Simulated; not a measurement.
# V_Cd (0) in a 72-atom cell of CdSe (P6_3mc), part 2 of 2

One charge state (0) of a vacancy in CdSe (P6_3mc), run in a cell of 72 host atoms with 1 Cd taken out.

Plane-wave PAW DFT, r2SCAN; relaxation and single points of a defect supercell.

So far: Set-up; Relaxation, r2SCAN.

### Step 2. Relaxation, r2SCAN (continued)

Level of this step: plane-wave PAW DFT, r2SCAN; relaxation of all atoms of a defect supercell; PAW set soft_1.

Step by step:

```tsv
step	energy less that of the first step (eV)	largest force component (eV/Å)
1	0.0000	0.6109
2	-0.3748	0.4362
3	-0.5980	0.2024
4	-0.6126	0.1196
5	-0.5883	0.1952
6	-0.6226	0.0190
```

Relaxation step 5 was tried and not accepted.

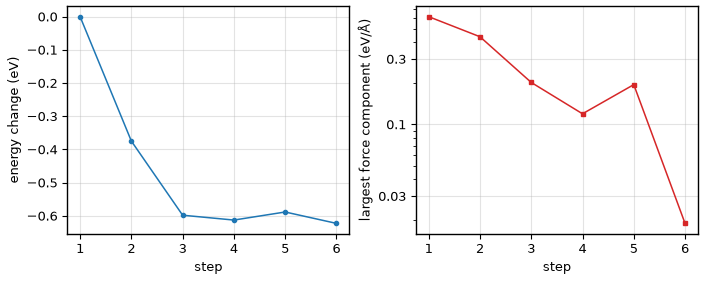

Energy and largest force along the relaxation.

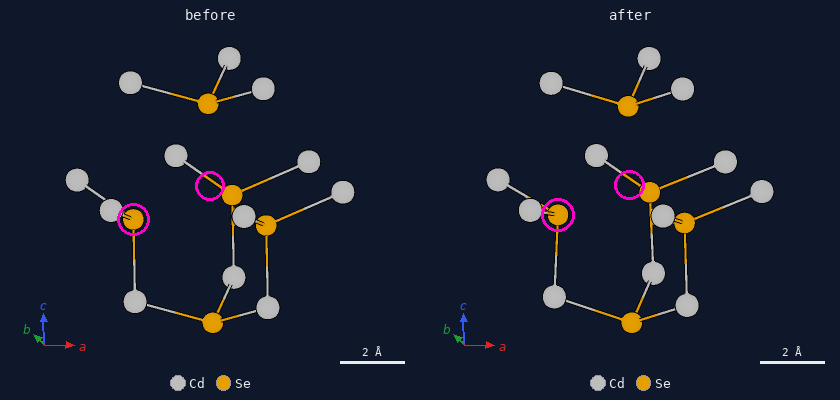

Before and after: the atoms that start within 5 Å of the centre. Se12, which moves most, is ringed if it is among them. A ring with no atom in it marks the empty centre.

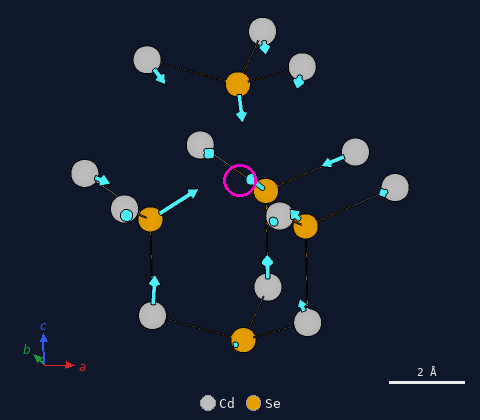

Displacements in the relaxation from the typed sites near the centre, exaggerated, the mean shift taken out; the longest in the cell stands for 0.21 Å. A ring marks the centre wherever it is empty.

The atoms that moved most (Å, from the sites as typed, ahead of the random displacement, the mean shift of all atoms taken out):

```tsv
atom	dx	dy	dz	length
Se12	0.156	0.108	0.097	0.213
Se43	-0.012	-0.183	0.096	0.207
Cd10	0.016	-0.014	0.143	0.145
Cd41	0.017	-0.058	0.124	0.138
Se38	0.010	0.011	-0.135	0.136
Cd5	-0.023	0.111	-0.056	0.127
Cd68	-0.105	-0.027	-0.044	0.117
Cd14	0.050	0.018	-0.076	0.093
```

The largest force component ends at 0.0190 eV/Å, within the tolerance of 0.02 eV/Å. The energy fell by 0.62 eV, counted from the randomly displaced start.

Neighbours of the ideal centre at the end:

```tsv
atom	distance (Å)
Se43	2.447
Se12	2.448
Se38	2.526
Se36	2.584
Cd41	4.200
Cd10	4.218
Cd14	4.247
Cd44	4.261
Cd5	4.261
Cd68	4.262
Cd13	4.262
Cd37	4.264
Cd45	4.265
Cd34	4.281
Cd60	4.296
Cd29	4.302
```

### Step 3. Single point

The relaxed structure is kept and the sampling changed to a 2×2×2 shifted mesh. This run also reports how far each state near the gap is spread, and the spin density at the nuclei.

The sampling is now a 2×2×2 shifted mesh.

The input, q0_M2.point/input.yaml:

```yaml
crystal:
  checkpoint: "../q0_M2.relax.run"
  host: checkpoint
basis:
  ecutwfc: 500
  xc_grid: 2
hamiltonian:
  xc: r2scan
  pseudopotentials: { kind: paw, paw: { folder: soft_1 } }
kpoints:
  mp_grid: { grid: [2, 2, 2], shift: [0.5, 0.5, 0.5] }
magnetization:
  spin_polarized: true
  initial_magnetization: 2
  spin_locking: { lock_magnetization: hard }
scf:
  occupations: { method: fermi_dirac, width: 0.01 }
  max_iter: 100
output:
  forces: true
  eigenvalues: true
  charged_corrections:
    epsilon: [8.02, 8.02, 8.09]
    static_epsilon: [11.43, 11.43, 12.09]
    defect_position: [0.444444, 0.555556, 0.500029]
  eigenstates: { localisation: true }
  populations: true
  efg: {}
  band_densities: [{ bands: [v1, v1] }, { bands: [c1, c1] }]
  write_density: true
  write_potential: true
  volumetric_format: npy
  elf: true
checkpoint:
  read: "../q0_M2.relax.run"
  write: "../q0_M2.point.run"
  compress: false
  write_wavefunctions: false
  write_every: 100000
```

The run is started by

```bash
$ dft run input.yaml --threads 6 --pin off --max-ram 37683MiB --backend cuda --events-out ev --progress --plain --runs-dir out
```

Numbers of over 12 decimals in the logs are rounded to 6 here.

Log:

```text
[...]
crystal.checkpoint: the structure is that of <dir>, a `relax` run, at its step 6: its result, under r2scan at a charge of 0 e; 71 atoms read, 0 with a starting moment; crystal.structure_sha256 for this input is
Cd: output.efg is read without spin–orbit coupling, which moves field gradients at and beside such atoms by some per cent and up to a factor of two; PAW files take it under magnetization.noncollinear and magnetization.spin_orbit
[...]
concurrent solve slots: 4 of 6 are kept, ahead of what memory takes: no pass of the eigensolver takes more rounds on 4
[...]
GPU FFT provider: cuFFT
GPU libraries: cuBLAS 13.8.2, cuFFT 12.4.0, cuSOLVER 12.3.4
Crystal: 71 atoms, lattice volume = 2079.577 Å³
Basis set: ecut = 500 eV, 52785 PW (Γ), exchange–correlation on 192×192×216 points (8 copies of the dense FFT grid, shifted against one another)
Bands: 767, of which v1, the nominal top of the filled ones, is band 638 counted from 1 (637 counted from 0)
Symmetry: 1 space group operations
[...]
k-points: 4 of 8 (time reversal used)
[...]
Stability of the state it starts from, as read at its close in the collinear treatment: not read, because the mixer in use, unlike msr1, does not test its closes by its own steps (another_mixer); its run was given moments
Starting moments: Σ|m| = 2 μB on 71 of 71 sites; this step starts from the density that it was given
[...]
GPU buffer pool allocated for 995328 grid points (all kernels)
[...]
SCF iter  16: F=-486652.640815 eV  HF=-486652.640815 eV  |F-HF|=1.65e-8  |Δ(HF+E_count)|=   9.66e-9  Δρ=5.06e-7 (↑4.56e-7 ↓5.06e-7)  dr2=1.96e-8  dr2_τ=7.67e-11  dr2_m=4.90e-10  M=2.000 μB ∫|m|=2.248 μB  ethr=3.03e-12  ⟨swp⟩=10.8  Hψ=38921  notcnv=0
SCF 1 converged in 16 iterations: F = -486652.640815 eV  dr2 = 1.96e-8
[...]
this state was not tested for a lower state beside it, because the mixer in use, unlike msr1, does not test its closes by its own steps (another_mixer; see scf.mixing.algorithm and scf.lower_state_search)
SCF converged after 16 iterations
Magnetization: 2.0000 μB (639.0000 up, 637.0000 down)
Absolute magnetization: 2.2165 μB (∫|ρ↑−ρ↓|, with the PAW one-centre terms)
[...]
Per-site moments (μB) at R_I (Å): [(0.00134463, 1.096950), (0.000960024, 1.097006), (0.018552, 1.095814), [... 68 left out ...]
Free energy (F): -486652.640815 eV
[...]
Internal energy: -486652.640579 eV  (E = F + TS)
E sigma→0 (E₀):  -486652.640697 eV
Entropy (-TS):   -0.000236 eV (-0.003 meV/atom)
Fermi energy:    6.346501 (↑ 7.307223, ↓ 6.308487) eV
[...]
--- Forces (eV/Å), atoms counted from 1 ---
  atom   1  Cd     0.01660428     0.02589505    -0.02198217
  atom   2  Cd     0.00437374     0.00353324     0.01676472
  [... 2 atoms left out ...]
  atom   5  Cd     0.05545665    -0.04381506     0.07000931
  [... 4 atoms left out ...]
  atom  10  Cd    -0.00009067     0.03814361    -0.01959556
  [... 1 atom left out ...]
  atom  12  Se    -0.01719704    -0.00616861    -0.02815678
  [... 1 atom left out ...]
  atom  14  Cd     0.04273772     0.05837449     0.02376123
  [... 21 atoms left out ...]
  atom  36  Se    -0.00971426     0.00108126    -0.01858380
  [... 1 atom left out ...]
  atom  38  Se     0.01342542    -0.04517946     0.00456927
  [... 2 atoms left out ...]
  atom  41  Cd    -0.03901440     0.01858789     0.04648613
  [... 1 atom left out ...]
  atom  43  Se     0.00515911     0.02549564    -0.05102005
  atom  44  Cd     0.01731863     0.00755079     0.00772441
  [... 23 atoms left out ...]
  atom  68  Cd     0.05548834    -0.04628763     0.05121678
  [... 3 atoms left out ...]
  max |Σ_I F_I| component: 8.07e-3 eV/Å
--- PAW observables at the nuclei: V_zz in 10²¹ V/m², potentials from the cell's mean, atoms counted from 1 ---
  [... 8 lines on atoms farther from the defect left out ...]
  atom   5  Cd V_zz =    -4.401822   η = 0.1271   by run symmetry: allowed
            electrostatic potential = -7703.888778 V   contact ρ = 1092717.089820 e/Å³   contact ρ_s (e/Å³): all electrons -0.639381, valence -0.608925
  [... 8 lines on atoms farther from the defect left out ...]
  atom  10  Cd V_zz =    -4.260249   η = 0.1439   by run symmetry: allowed
[...]
atom  12  Se V_zz =    -0.830459   η = 0.2847   by run symmetry: allowed
[...]
atom  14  Cd V_zz =    +2.511487   η = 0.7722   by run symmetry: allowed
[...]
atom  36  Se V_zz =    +4.507697   η = 0.1754   by run symmetry: allowed
[...]
atom  38  Se V_zz =    +5.244713   η = 0.0766   by run symmetry: allowed
[...]
atom  41  Cd V_zz =    -3.230063   η = 0.6271   by run symmetry: allowed
[...]
atom  43  Se V_zz =    +0.980666   η = 0.1258   by run symmetry: allowed
[...]
atom  44  Cd V_zz =    -3.133398   η = 0.4335   by run symmetry: allowed
[...]
atom  68  Cd V_zz =    -4.114798   η = 0.1039   by run symmetry: allowed
[...]
--- Band table (eV; the first three rows and the last of 8) ---
[...]
[... further k-points left out ...]
--- Löwdin populations: 71 sites ---
  site symbol       q [e]    m [muB]
     0     Cd     18.7364    -0.0003
     1     Cd     18.7373    -0.0003
  [... 2 atoms left out ...]
     4     Cd     18.7416    -0.0011
  [... 4 atoms left out ...]
     9     Cd     18.7433    -0.0006
  [... 1 atom left out ...]
    11     Se     16.9058     0.2203
  [... 1 atom left out ...]
    13     Cd     18.7378    -0.0005
  [... 21 atoms left out ...]
    35     Se     16.8803     0.3306
  [... 1 atom left out ...]
    37     Se     16.8673     0.3344
  [... 2 atoms left out ...]
    40     Cd     18.7417    -0.0005
  [... 1 atom left out ...]
    42     Se     16.8973     0.2454
    43     Cd     18.7404    -0.0009
  [... 23 atoms left out ...]
    67     Cd     18.7410    -0.0012
  [... 3 atoms left out ...]
  spilling = 0.004888 (of n_electrons = 1276.000000)
--- Band densities, each state counted as filled ---
  window                                       electrons  max residual (eV)  cut levels
  bands: [v1, v1]                    1.000000 + 1.000000             1.2e-4           0
  bands: [c1, c1]                    1.000000 + 1.000000             1.4e-4           0
```

Elapsed: 73 s, on 1 × NVIDIA H100 80GB HBM3 with 6 threads of AMD EPYC 7R13 (Zen 3), shared host; peak memory 8.6 GiB.

The column dr2 measures how far the density is from self-consistency, as an energy; F and HF (Harris–Foulkes) agree once it is small.

Under r2SCAN at a 2×2×2 shifted mesh the largest force component on this structure is 0.08 eV/Å.

From eigenstates.tsv, first k-point; energies on the run's zero. The participation number counts the atoms that a state is spread over, of 71; bands count from 0.

```tsv
spin	band	energy (eV)	occupation	participation	largest share on	share
down	631	5.910	1.00	35.8	Se43	0.07
down	632	6.001	1.00	41.2	Se15	0.05
down	633	6.022	1.00	44.7	Se39	0.05
down	634	6.082	1.00	41.1	Se43	0.07
down	635	6.131	1.00	43.4	Se36	0.05
down	636	6.184	1.00	21.1	Se12	0.16
down	637	6.367	0.00	8.2	Se38	0.32
down	638	6.416	0.00	8.0	Se36	0.31
down	639	8.776	0.00	70.2	Cd17	0.02
down	640	9.311	0.00	59.5	Cd61	0.03
down	641	9.373	0.00	58.3	Cd33	0.04
up	633	5.977	1.00	47.7	Se31	0.04
up	634	6.004	1.00	44.0	Se43	0.05
up	635	6.028	1.00	43.0	Se43	0.06
up	636	6.041	1.00	35.5	Se12	0.09
up	637	6.167	1.00	44.6	Se38	0.06
up	638	6.213	1.00	44.6	Se36	0.06
up	639	8.753	0.00	70.4	Cd49	0.02
up	640	9.292	0.00	59.6	Cd26	0.03
up	641	9.349	0.00	58.2	Cd33	0.04
up	642	9.583	0.00	67.7	Cd2	0.02
up	643	9.747	0.00	62.6	Cd25	0.03
```

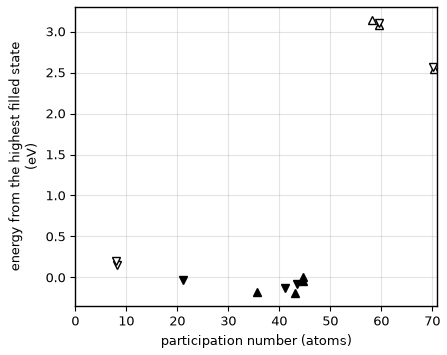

States next to the filling edge at the first k-point: energy against spread. Filled marks are occupied, open marks empty; triangles up and down are the spins.

Under r2SCAN at the first k-point of a 2×2×2 shifted mesh, the highest filled state is spin up, spread over 45 of 71 atoms, and the lowest empty one, 0.15 eV above it, is spin down, spread over 8 of 71 atoms.

Löwdin populations of the atoms near the centre, and their excess over far atoms of the same element, which can also hold differences between inequivalent host sites (the log counts sites from 0):

```tsv
atom	distance from the centre (Å)	electrons	excess
Se43	2.45	16.897	-0.176
Se12	2.45	16.906	-0.168
Se38	2.53	16.867	-0.206
Se36	2.58	16.880	-0.193
Cd41	4.20	18.742	0.006
Cd10	4.22	18.743	0.008
Cd14	4.25	18.738	0.002
Cd44	4.26	18.740	0.005
```

The largest moments in the atoms' spheres: Se38 0.21, Se36 0.21, Se43 0.15, Se12 0.14, Se28 0.05, Se59 0.05 μB.

Isotropic hyperfine couplings from the contact spin densities (Fermi contact term with core polarisation, no dipolar part), the largest:

```tsv
atom	isotope	distance from the centre (Å)	contact spin density (e/Å³)	A (MHz)
Se38	77Se	2.53	0.997	63.2
Cd60	111Cd	4.30	-0.757	53.4
Cd29	111Cd	4.30	-0.757	53.4
Se36	77Se	2.58	0.793	50.3
Se43	77Se	2.45	0.758	48.1
Cd34	111Cd	4.28	-0.677	47.8
Cd68	111Cd	4.26	-0.673	47.5
Cd44	111Cd	4.26	-0.652	46.0
Cd5	111Cd	4.26	-0.639	45.1
Cd13	111Cd	4.26	-0.618	43.6
```

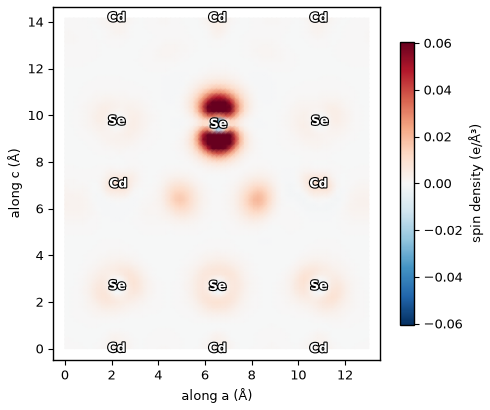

Spin density in the ac plane at fractional y = 0.556, through the centre, with atoms of Cd and Se within 0.45 Å of it.

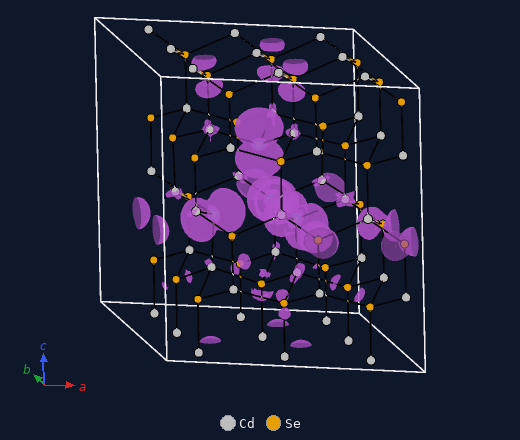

Surfaces of spin density = ±0.0073 e/Å³, which hold about 50 % of the integral of its size. The two colours are the two signs.

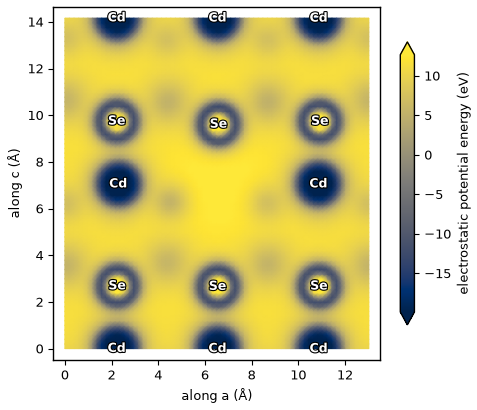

Electrostatic potential energy in the ac plane at fractional y = 0.556, through the centre, with atoms of Cd and Se within 0.45 Å of it. With pseudopotentials it is smooth inside the atoms' cores, unlike the true potential.

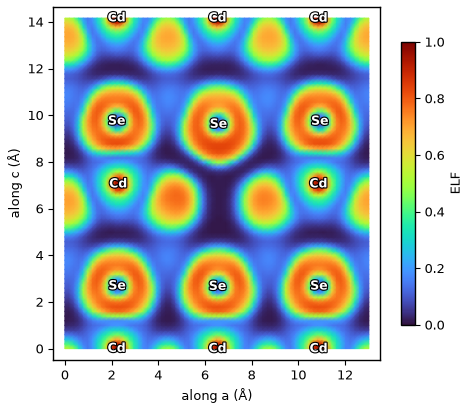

ELF in the ac plane at fractional y = 0.556, through the centre, with atoms of Cd and Se within 0.45 Å of it. It is the smooth field of the valence electrons, not physical close to the nuclei.

From the caveats of place-levels on the r2SCAN run of this state at a 2×2×2 shifted mesh, each cut to its opening words:

- charge 0 (2 μB): its displacements don't fall off away from the defect: farther atoms stand 0.018 Å off the host's places
- charge 0 (2 μB): flagged: stability check not made

### Step 4. Results

* charge: 0
* total moment: 2.00 μB, locked in the input
* energy gained in the first finished relaxation of this state as set up: 0.62 eV, from the randomly displaced start
* largest displacement from the ideal sites: 0.21 Å
* atoms nearest to the centre: Se 2.45, Se 2.45, Se 2.53, Se 2.58, Cd 4.20, Cd 4.22, Cd 4.25, Cd 4.26, Cd 4.26, Cd 4.26, Cd 4.26, Cd 4.26, Cd 4.27 Å
* highest filled state at the first k-point: spin up, spread over 45 of 71 atoms
* lowest empty state at the first k-point: 0.15 eV above it, spin down, spread over 8 of 71 atoms
* largest moment in an atom's sphere: 0.21 μB on Se38; 1 other comes within a tenth of that

**Reading.** At charge 0 the cell relaxes by 0.62 eV from its start (a figure that depends in part on that start) in its first finished relaxation; after the last one (r2SCAN) atoms stand up to 0.21 Å from the ideal sites; at the first k-point the highest filled state is spread over 45 of 71 atoms and the lowest empty one lies 0.15 eV above it. place-levels (r2SCAN) holds charge 0 at 2 μB (lowest) and 0 μB (0.01 eV over the lowest), and puts (+1/0) at 0.00 eV (with band filling) and (0/−1) at 0.11 eV above the valence top, with a gap of 1.10 eV. The energy fell by 0.623 eV from the randomly displaced start; against the sites as typed, Se12 ends farthest off, by 0.21 Å, once the mean shift is taken out. Under r2SCAN the spin or a carrier reads as spread out; as far as it is, those hyperfine couplings shrink as the cell grows and aren't those of a centre alone. Limits: r2SCAN makes the gap too small and tends to spread out bound carriers; spin–orbit coupling, which can matter with heavy atoms, is left out.

[Logs are printed without paths, hosts, clocks, repeated set-up lines and the standing remarks that a program may print on its own settings, such as how far it seeks lower states.]

[Hosts, paths, dates, database ids (printed as entryN), source tags and the programs' standing remarks are cut or masked in the printed files.]

[A defect's name tells the site on which it was built; relaxed atoms can leave that site.]

[For some hosts the program warned that the k-mesh of the response run may be too coarse for force constants and the static dielectric constant; such warnings are not shown here.]
